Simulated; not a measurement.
## Nudged elastic band of C2H10OSi

The run: nudged elastic band of C2H10OSi. Method and program: RKS PBE0-D4/def2-SVP.

Figures and captions count atoms from 1; the log counts them from 0 in places.

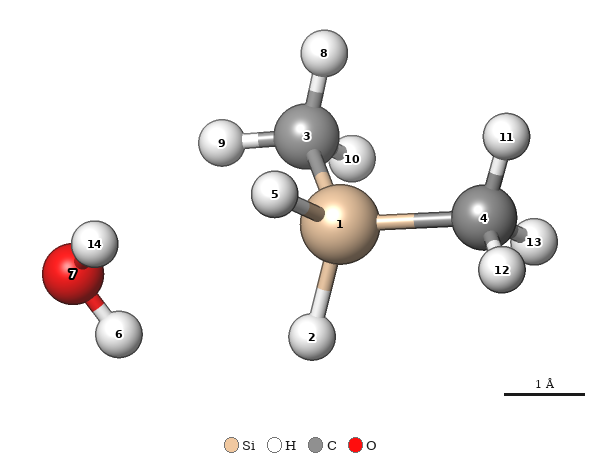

**Figure 1.** The input geometry (ball-and-stick view, seen at a tilt; atoms are numbered from 1 in the order of the input). Bond lengths as drawn: C–H 1.09 Å, C–Si 1.87 Å, H–O 0.96 Å and H–Si 1.49 Å.

### Input
```yaml
crystal:
  periodic: [false, false, false]
  atoms:
    - {symbol: Si, position_ang: [-0.047197, 0.235287, -0.354522]}
    - {symbol: H, position_ang: [1.424862, 0.285732, -0.610246]}
    - {symbol: C, position_ang: [-0.461522, -1.274192, 0.661474]}
    - {symbol: C, position_ang: [-0.952268, 0.266620, -1.990746]}
    - {symbol: H, position_ang: [-0.385452, 1.472088, 0.414031]}
    - {symbol: H, position_ang: [2.368720, 0.706409, 1.591166]}
    - {symbol: O, position_ang: [1.891528, 0.789864, 2.420953]}
    - {symbol: H, position_ang: [-1.530748, -1.313185, 0.884248]}
    - {symbol: H, position_ang: [0.087390, -1.252189, 1.605328]}
    - {symbol: H, position_ang: [-0.194255, -2.189469, 0.127409]}
    - {symbol: H, position_ang: [-2.034123, 0.265883, -1.835707]}
    - {symbol: H, position_ang: [-0.694409, 1.157685, -2.567409]}
    - {symbol: H, position_ang: [-0.697697, -0.610062, -2.591641]}
    - {symbol: H, position_ang: [1.225171, 1.459528, 2.245759]}
basis:
  gaussian: {orbitals: def2-SVP}
hamiltonian: {xc: pbe0, dispersion: d4}
neb:
  images: 5
  climbing: true
  max_iterations: 40
  initial_path: idpp
  final_atoms:
    - {symbol: Si, position_ang: [-0.543527, 0.480011, 0.474418]}
    - {symbol: H, position_ang: [3.098571, -0.964921, -0.673324]}
    - {symbol: C, position_ang: [-0.709767, -1.325489, 0.877639]}
    - {symbol: C, position_ang: [-0.677962, 0.796255, -1.359481]}
    - {symbol: H, position_ang: [-1.609782, 1.267265, 1.165938]}
    - {symbol: H, position_ang: [2.698931, -0.529354, -0.215037]}
    - {symbol: O, position_ang: [0.941042, 0.934271, 1.055566]}
    - {symbol: H, position_ang: [-1.677562, -1.710494, 0.546035]}
    - {symbol: H, position_ang: [-0.627549, -1.492475, 1.953817]}
    - {symbol: H, position_ang: [0.074449, -1.904532, 0.383226]}
    - {symbol: H, position_ang: [-1.657923, 0.485977, -1.733444]}
    - {symbol: H, position_ang: [-0.557541, 1.857616, -1.592646]}
    - {symbol: H, position_ang: [0.087106, 0.240342, -1.907897]}
    - {symbol: H, position_ang: [1.161517, 1.865528, 1.025292]}
```

Run on 8 threads of Intel Xeon @ 2.50GHz, 180 GiB of memory available, shared host.

Launched with:
```bash
dft run in.yaml --threads 8 --pin off --events-out ev --progress --plain --max-ram 19148MiB
```

### The program's output
```
Functional definition: PBE0
  name "PBE0"
  cite "Adamo & Barone, J. Chem. Phys. 110, 6158 (1999) doi:10.1063/1.478522"
  cite "Perdew, Burke & Ernzerhof, Phys. Rev. Lett. 77, 3865 (1996) doi:10.1103/PhysRevLett.77.3865"
  parent pbe
  parameter a = 0.25
  parameter kappa = 0.804
  parameter beta = 0.06672455060314922
  exchange = (1 - a)*pbe_x(kappa = kappa, mu = beta*pi^2/3) + a*exact_x
  correlation = pbe_c(beta = beta)
1191 factors; integrals over basis functions are off by at most 4.7e-4 eV
mean field evaluation 1: about -12138.1944 eV, gradient 6.9e1 eV
mean field evaluation 2: about -12133.7076 eV, gradient 8.1e1 eV
mean field evaluation 4: about -12148.1911 eV, gradient 2.6e0 eV
mean field evaluation 8: about -12148.2159 eV, gradient 4.7e-2 eV
mean field -12148.21589977 eV, -446.4386999600 hartree, gradient 3.7e-5 eV, S^2 0.000000; 0 other end points of the search recorded, 0 dependent functions left out
the calculation of the forces begins
reference -12148.21592793 eV, -446.4387009949 hartree; 22, 22 occupied and 88, 88 virtual orbitals, 1191 factors
1192 factors; integrals over basis functions are off by at most 4.3e-4 eV
mean field evaluation 16: about -12138.5110 eV, gradient 6.8e1 eV
mean field -12148.72502168 eV, -446.4574098452 hartree, gradient 8.2e-6 eV, S^2 0.000000; 0 other end points of the search recorded, 0 dependent functions left out
[... from here on the field's lines of each further geometry are left out, up to the last ...]
WARN: NEB end point (image 0): max|allowed force component| = 2.876e-1 eV/Å (the criterion of neb.relax_end_points is 1.000e-2). That is over neb.f_tol: it is no minimum, so the barrier can be far off. Relax it first
WARN: NEB end point (image 6): max|allowed force component| = 5.668e-1 eV/Å (the criterion of neb.relax_end_points is 1.000e-2). That is over neb.f_tol: it is no minimum, so the barrier can be far off. Relax it first
NEB iter   1: max|band force component| = 4.539e0 eV/Å  barrier→ = 6.0323 eV  barrier← = 6.5586 eV  Δτ_max = 0.2000 Å  (182 SCF iters)
NEB iter   2: max|band force component| = 4.256e0 eV/Å  barrier→ = 3.9496 eV  barrier← = 4.4759 eV  Δτ_max = 0.2000 Å  (142 SCF iters)
NEB iter   3: max|band force component| = 8.540e0 eV/Å  barrier→ = 2.4398 eV  barrier← = 2.9661 eV  Δτ_max = 0.1012 Å  (141 SCF iters)
NEB iter   4: max|band force component| = 1.229e0 eV/Å  barrier→ = 1.9024 eV  barrier← = 2.4287 eV  Δτ_max = 0.2000 Å  (127 SCF iters)
NEB iter   5: max|band force component| = 2.135e0 eV/Å  barrier→ = 1.5701 eV  barrier← = 2.0964 eV  Δτ_max = 0.1006 Å  (126 SCF iters)
NEB iter   6: max|band force component| = 9.101e-1 eV/Å  barrier→ = 1.3218 eV  barrier← = 1.8480 eV  Δτ_max = 0.2000 Å  (121 SCF iters)
NEB iter   7: max|band force component| = 9.777e-1 eV/Å  barrier→ = 0.9811 eV  barrier← = 1.5073 eV  CI = image 3  Δτ_max = 0.2000 Å  (116 SCF iters)
NEB iter   8: max|band force component| = 1.413e0 eV/Å  barrier→ = 1.3632 eV  barrier← = 1.8895 eV  CI = image 3  Δτ_max = 0.2000 Å  (125 SCF iters)
NEB iter   9: max|band force component| = 1.678e0 eV/Å  barrier→ = 1.5410 eV  barrier← = 2.0672 eV  CI = image 3  Δτ_max = 0.1000 Å  (126 SCF iters)
NEB iter  10: max|band force component| = 1.517e0 eV/Å  barrier→ = 1.6105 eV  barrier← = 2.1367 eV  CI = image 3  Δτ_max = 0.1981 Å  (118 SCF iters)
NEB iter  11: max|band force component| = 4.947e-1 eV/Å  barrier→ = 1.6390 eV  barrier← = 2.1652 eV  CI = image 3  Δτ_max = 0.0982 Å  (119 SCF iters)
NEB iter  12: max|band force component| = 4.777e-1 eV/Å  barrier→ = 1.6228 eV  barrier← = 2.1490 eV  CI = image 3  Δτ_max = 0.0794 Å  (120 SCF iters)
NEB iter  13: max|band force component| = 4.427e-1 eV/Å  barrier→ = 1.5986 eV  barrier← = 2.1248 eV  CI = image 3  Δτ_max = 0.0530 Å  (121 SCF iters)
NEB iter  14: max|band force component| = 2.139e-1 eV/Å  barrier→ = 1.5891 eV  barrier← = 2.1154 eV  CI = image 3  Δτ_max = 0.1975 Å  (116 SCF iters)
NEB iter  15: max|band force component| = 4.870e-1 eV/Å  barrier→ = 1.5807 eV  barrier← = 2.1069 eV  CI = image 3  Δτ_max = 0.0986 Å  (117 SCF iters)
NEB iter  16: max|band force component| = 1.374e0 eV/Å  barrier→ = 1.5759 eV  barrier← = 2.1022 eV  CI = image 3  Δτ_max = 0.0504 Å  (117 SCF iters)
NEB iter  17: max|band force component| = 6.618e-1 eV/Å  barrier→ = 1.5728 eV  barrier← = 2.0991 eV  CI = image 3  Δτ_max = 0.0995 Å  (117 SCF iters)
NEB iter  18: max|band force component| = 1.383e-1 eV/Å  barrier→ = 1.5710 eV  barrier← = 2.0973 eV  CI = image 3  Δτ_max = 0.0354 Å  (120 SCF iters)
NEB iter  19: max|band force component| = 6.642e-2 eV/Å  barrier→ = 1.5702 eV  barrier← = 2.0965 eV  CI = image 3  Δτ_max = 0.1991 Å  (116 SCF iters)
NEB iter  20: max|band force component| = 1.796e0 eV/Å  barrier→ = 1.5698 eV  barrier← = 2.0960 eV  CI = image 3  Δτ_max = 0.1006 Å  (118 SCF iters)
NEB iter  21: max|band force component| = 2.107e-1 eV/Å  barrier→ = 1.5697 eV  barrier← = 2.0959 eV  CI = image 3  Δτ_max = 0.1823 Å  (111 SCF iters)
NEB iter  22: max|band force component| = 5.155e-1 eV/Å  barrier→ = 1.5696 eV  barrier← = 2.0959 eV  CI = image 3  Δτ_max = 0.0999 Å  (115 SCF iters)
NEB iter  23: max|band force component| = 1.161e0 eV/Å  barrier→ = 1.5696 eV  barrier← = 2.0959 eV  CI = image 3  Δτ_max = 0.0502 Å  (107 SCF iters)
NEB iter  24: max|band force component| = 3.354e-1 eV/Å  barrier→ = 1.5696 eV  barrier← = 2.0958 eV  CI = image 3  Δτ_max = 0.1000 Å  (105 SCF iters)
NEB iter  25: max|band force component| = 1.216e-1 eV/Å  barrier→ = 1.5696 eV  barrier← = 2.0958 eV  CI = image 3  Δτ_max = 0.0517 Å  (100 SCF iters)
NEB iter  26: max|band force component| = 5.833e-2 eV/Å  barrier→ = 1.5696 eV  barrier← = 2.0958 eV  CI = image 3  Δτ_max = 0.1053 Å  (96 SCF iters)
NEB iter  27: max|band force component| = 3.039e-1 eV/Å  barrier→ = 1.5696 eV  barrier← = 2.0958 eV  CI = image 3  Δτ_max = 0.0502 Å  (103 SCF iters)
NEB iter  28: max|band force component| = 5.453e-2 eV/Å  barrier→ = 1.5696 eV  barrier← = 2.0958 eV  CI = image 3  Δτ_max = 0.0586 Å  (101 SCF iters)
the calculation of the forces begins
reference -12148.73501472 eV, -446.4577770825 hartree; 22, 22 occupied and 88, 88 virtual orbitals, 1193 factors
these checks for a lower state are left out or cut short: stability, starts, cluster_reference, orbital_swaps, neighbouring_geometries, increment
1193 factors; integrals over basis functions are off by at most 1.1e-3 eV
mean field -12146.64041214 eV, -446.3808018576 hartree, gradient 1.2e-6 eV, S^2 0.000000; 0 other end points of the search recorded, 0 dependent functions left out
the calculation of the forces begins
reference -12146.64044088 eV, -446.3808029136 hartree; 22, 22 occupied and 88, 88 virtual orbitals, 1193 factors
NEB iter  29: max|band force component| = 3.270e-2 eV/Å  barrier→ = 1.5696 eV  barrier← = 2.0958 eV  CI = image 3  CI's point: of a kind that is not told: the force calls were inconclusive, a negative curvature could not be distinguished from the path's own, the only one lies far off the path, or fixed occupations may fill a level only in part  Δτ_max = 0.0000 Å  (889 SCF iters)
```

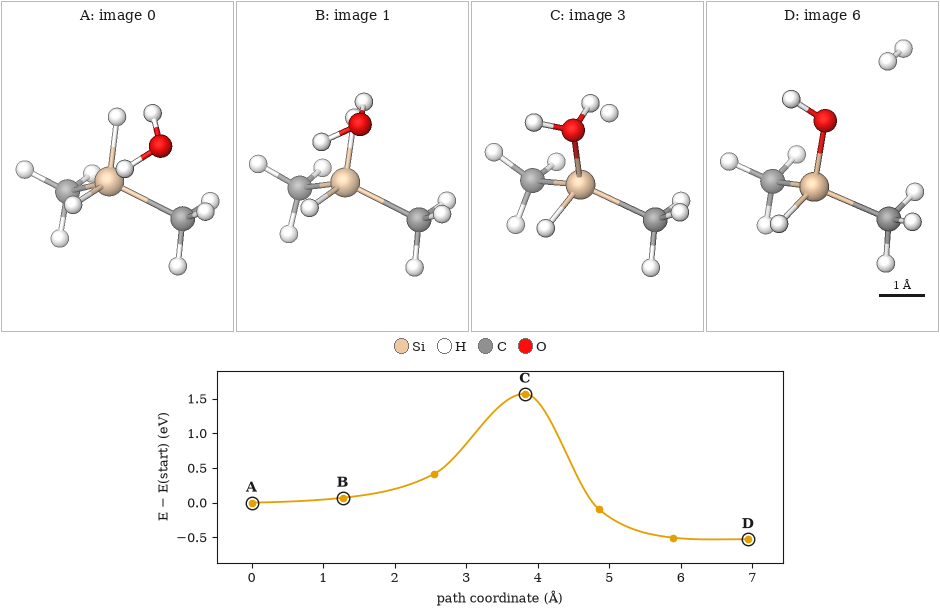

**Figure 2.** Images of the last band (counted from 0; ball-and-stick, seen at a tilt) above the energy along the path; the line is a cubic interpolation that uses the forces. The highest image is number 3, 1.570 eV above the start and 2.096 eV above the end (the climbing image); the end lies 0.526 eV below the start. The path is 6.94 Å long. The band converged in 29 iterations. The end points carry forces over 0.1 eV/Å, so they aren't fully relaxed minima and the barriers are approximate.

```
Total energy: -12146.83183071 eV, -446.3878363601 hartree
Atom 0 at    -0.072180     0.200473     0.204337 Å, force    -0.000651     0.000292    -0.000345 eV/Å
Atom 1 at     1.426998    -0.498245    -0.496561 Å, force    -0.000120    -0.001071    -0.000657 eV/Å
Atom 2 at    -0.522698    -1.417863     1.034334 Å, force    -0.000005     0.000160    -0.000144 eV/Å
Atom 3 at    -0.685148     0.521341    -1.547464 Å, force     0.000020    -0.000137     0.000088 eV/Å
Atom 4 at    -0.874045     1.232943     0.981727 Å, force     0.000134     0.000165     0.000113 eV/Å
Atom 5 at     1.881863     0.346099     0.140278 Å, force    -0.000353     0.001058     0.000533 eV/Å
Atom 6 at     1.505398     1.036465     0.930815 Å, force     0.000743    -0.000483     0.000318 eV/Å
Atom 7 at    -1.596172    -1.433160     1.281114 Å, force     0.000202    -0.000021    -0.000054 eV/Å
Atom 8 at     0.038060    -1.513158     1.977716 Å, force     0.000133     0.000067     0.000093 eV/Å
Atom 9 at    -0.276763    -2.284245     0.403298 Å, force     0.000031    -0.000096     0.000044 eV/Å
Atom 10 at    -1.770465     0.712439    -1.537994 Å, force    -0.000045     0.000021     0.000029 eV/Å
Atom 11 at    -0.198659     1.421121    -1.959357 Å, force     0.000151    -0.000059    -0.000054 eV/Å
Atom 12 at    -0.460742    -0.317288    -2.222871 Å, force    -0.000023    -0.000080    -0.000128 eV/Å
Atom 13 at     1.604554     1.993076     0.810726 Å, force    -0.000218     0.000186     0.000165 eV/Å
Dipole moment:     0.142303     0.310421    -0.055944 e Å
```

### The last band as extended XYZ (Å, eV, eV/Å)
```
14
Properties=species:S:1:pos:R:3:forces:R:3 image=0 energy=-12148.40136
Si   -0.0472    0.2353   -0.3545    0.0707   0.0407   0.0780
H     1.4249    0.2857   -0.6102    0.1274   0.0049  -0.0306
C    -0.4615   -1.2742    0.6615    0.0127   0.0814  -0.0716
C    -0.9523    0.2666   -1.9907    0.0646  -0.0108   0.1263
H    -0.3855    1.4721    0.4140   -0.0342   0.1110   0.0610
H     2.3687    0.7064    1.5912   -0.0036   0.0810  -0.1365
O     1.8915    0.7899    2.4210   -0.0256  -0.2213   0.2080
H    -1.5307   -1.3132    0.8842   -0.2826  -0.0104   0.0612
H     0.0874   -1.2522    1.6053    0.1791   0.0612   0.2452
H    -0.1943   -2.1895    0.1274    0.0722  -0.2430  -0.1396
H    -2.0341    0.2659   -1.8357   -0.2876   0.0007   0.0394
H    -0.6944    1.1577   -2.5674    0.0683   0.2391  -0.1563
H    -0.6977   -0.6101   -2.5916    0.0671  -0.2317  -0.1614
H     1.2252    1.4595    2.2458   -0.0284   0.0971  -0.1233
14
Properties=species:S:1:pos:R:3:forces:R:3 image=1 energy=-12148.33065
Si   -0.1099    0.1071   -0.1702   -0.0166  -0.0104  -0.0301
H     1.3710    0.0870   -0.4160    0.0064   0.0292  -0.0036
C    -0.5978   -1.4623    0.7332    0.0141   0.0163   0.0083
C    -0.9209    0.3436   -1.8452   -0.0179   0.0001  -0.0207
H    -0.4447    1.2994    0.6722    0.0261   0.0175  -0.0113
H     2.3516    0.7363    1.1462    0.0307   0.0210   0.0158
O     2.1183    1.1495    1.9848   -0.0070  -0.0204   0.0736
H    -1.6806   -1.4960    0.9305    0.0022   0.0201  -0.0088
H    -0.0728   -1.5084    1.7001    0.0019   0.0070  -0.0093
H    -0.3282   -2.3587    0.1533    0.0008   0.0116  -0.0086
H    -2.0163    0.4187   -1.7712   -0.0157  -0.0259   0.0068
H    -0.5481    1.2822   -2.2858   -0.0320  -0.0140  -0.0363
H    -0.6717   -0.4747   -2.5375   -0.0199  -0.0243  -0.0057
H     1.5502    1.8763    1.7057    0.0270  -0.0278   0.0298
14
Properties=species:S:1:pos:R:3:forces:R:3 image=2 energy=-12147.99014
Si   -0.1582    0.0091   -0.0013   -0.0399  -0.0988  -0.1120
H     1.2925   -0.2289   -0.3459   -0.0882   0.1180   0.0529
C    -0.6487   -1.5504    0.9010   -0.0626  -0.0470  -0.0341
C    -0.8173    0.4456   -1.6939   -0.1019  -0.0562  -0.0711
H    -0.5300    1.1664    0.8744    0.2259  -0.0071  -0.0559
H     2.1110    0.7116    0.6298    0.1340   0.1743   0.2125
O     2.0650    1.2927    1.4023    0.3390   0.1339   0.2027
H    -1.7189   -1.5901    1.1462   -0.0573  -0.0434  -0.0105
H    -0.0809   -1.5719    1.8467   -0.0386   0.0000  -0.0465
H    -0.3694   -2.4418    0.3213   -0.0723  -0.0758  -0.0009
H    -1.8966    0.6431   -1.7198   -0.0964  -0.0393  -0.0680
H    -0.2958    1.3757   -1.9830   -0.0801  -0.0547  -0.0319
H    -0.5526   -0.3226   -2.4335   -0.1075  -0.0344  -0.0996
H     1.5999    2.0617    1.0559    0.0458   0.0305   0.0625
14
Properties=species:S:1:pos:R:3:forces:R:3 image=3 energy=-12146.83180
Si   -0.0722    0.2005    0.2043   -0.0007   0.0003  -0.0003
H     1.4270   -0.4982   -0.4966   -0.0001  -0.0011  -0.0007
C    -0.5227   -1.4179    1.0343    0.0000   0.0002  -0.0001
C    -0.6851    0.5213   -1.5475    0.0000  -0.0001   0.0001
H    -0.8740    1.2329    0.9817    0.0001   0.0002   0.0001
H     1.8819    0.3461    0.1403   -0.0004   0.0011   0.0005
O     1.5054    1.0365    0.9308    0.0007  -0.0005   0.0003
H    -1.5962   -1.4332    1.2811    0.0002   0.0000  -0.0001
H     0.0381   -1.5132    1.9777    0.0001   0.0001   0.0001
H    -0.2768   -2.2842    0.4033    0.0000  -0.0001   0.0000
H    -1.7705    0.7124   -1.5380    0.0000   0.0000   0.0000
H    -0.1987    1.4211   -1.9594    0.0002  -0.0001  -0.0001
H    -0.4607   -0.3173   -2.2229    0.0000  -0.0001  -0.0001
H     1.6046    1.9931    0.8107   -0.0002   0.0002   0.0002
14
Properties=species:S:1:pos:R:3:forces:R:3 image=4 energy=-12148.49748
Si   -0.1922    0.4403    0.3953   -0.1223   0.2160   0.1757
H     1.7500   -0.7786   -0.7817    0.3305  -0.2141  -0.2118
C    -0.4766   -1.2865    1.0873    0.0358   0.0939   0.0099
C    -0.6780    0.5611   -1.4320    0.0548   0.0379   0.0839
H    -1.1095    1.3777    1.0999   -0.2874   0.0990   0.0908
H     2.0045   -0.2096   -0.3294    0.1004  -0.4630  -0.3512
O     1.3321    1.0274    0.8718   -0.2211   0.0189   0.0206
H    -1.5442   -1.3674    1.3532    0.0302   0.0029  -0.0153
H     0.1026   -1.4407    2.0103    0.0178   0.0429   0.0133
H    -0.2440   -2.1144    0.3990    0.0712   0.1426  -0.0448
H    -1.7700    0.7218   -1.4599    0.0418  -0.0179   0.0091
H    -0.2179    1.4291   -1.9304    0.0251   0.0266   0.0353
H    -0.4599   -0.3276   -2.0454    0.0975   0.0053   0.1379
H     1.5031    1.9675    0.7622   -0.1744   0.0090   0.0465
14
Properties=species:S:1:pos:R:3:forces:R:3 image=5 energy=-12148.90582
Si   -0.3177    0.5521    0.4990   -0.0187   0.0125   0.0121
H     2.1930   -1.1551   -1.1692    0.0623  -0.0376  -0.0374
C    -0.5233   -1.1716    1.1873   -0.0088   0.0098   0.0068
C    -0.7907    0.6369   -1.3163   -0.0062   0.0095   0.0107
H    -1.1773    1.5237    1.2536   -0.0208   0.0116   0.0146
H     2.1680   -0.5882   -0.6593    0.0233  -0.0379  -0.0275
O     1.2925    0.9626    0.7526   -0.0148  -0.0047  -0.0034
H    -1.5850   -1.3909    1.3792   -0.0091  -0.0114  -0.0098
H     0.0247   -1.2732    2.1365   -0.0175   0.0166   0.0133
H    -0.1373   -1.9302    0.4891    0.0181   0.0204   0.0046
H    -1.8873    0.6320   -1.4240   -0.0076  -0.0146  -0.0060
H    -0.4160    1.5562   -1.7940   -0.0165   0.0185   0.0179
H    -0.3886   -0.2205   -1.8780    0.0233   0.0153   0.0162
H     1.5448    1.8663    0.5436   -0.0068  -0.0080  -0.0121
14
Properties=species:S:1:pos:R:3:forces:R:3 image=6 energy=-12148.92761
Si   -0.2840    0.6281    0.5252   -0.4334  -0.0581   0.0405
H     2.5357   -1.5967   -1.4165    0.1114  -0.3850  -0.3261
C    -0.5433   -1.0501    1.2779   -0.0169   0.1306  -0.0655
C    -0.9829    0.7290   -1.2019    0.0419  -0.0115   0.1268
H    -0.9418    1.6794    1.3599   -0.0744   0.0933   0.0813
H     2.3746   -1.0405   -0.9430   -0.1188   0.4128   0.3422
O     1.3559    0.8708    0.5252    0.5668  -0.0716   0.0307
H    -1.6083   -1.2890    1.3380   -0.2773  -0.0690   0.0203
H    -0.1276   -1.0917    2.2870    0.1163  -0.0097   0.2656
H    -0.0547   -1.8215    0.6772    0.1302  -0.1948  -0.1591
H    -2.0635    0.5598   -1.1910   -0.2810  -0.0420  -0.0045
H    -0.8079    1.7117   -1.6478    0.0433   0.2578  -0.1245
H    -0.5272   -0.0233   -1.8512    0.1193  -0.1973  -0.1704
H     1.6749    1.7341    0.2610    0.0726   0.1447  -0.0573
```

### Summary

| quantity | value |
| --- | --- |
| outcome | converged |
| highest image above the start | 1.570 eV |
| highest image above the end | 2.096 eV |
| dipole moment (one image of the band) | 1.66 D |
| wall time | 5.5 min (CPU time 31 min) |
| peak memory | 0.61 GiB |
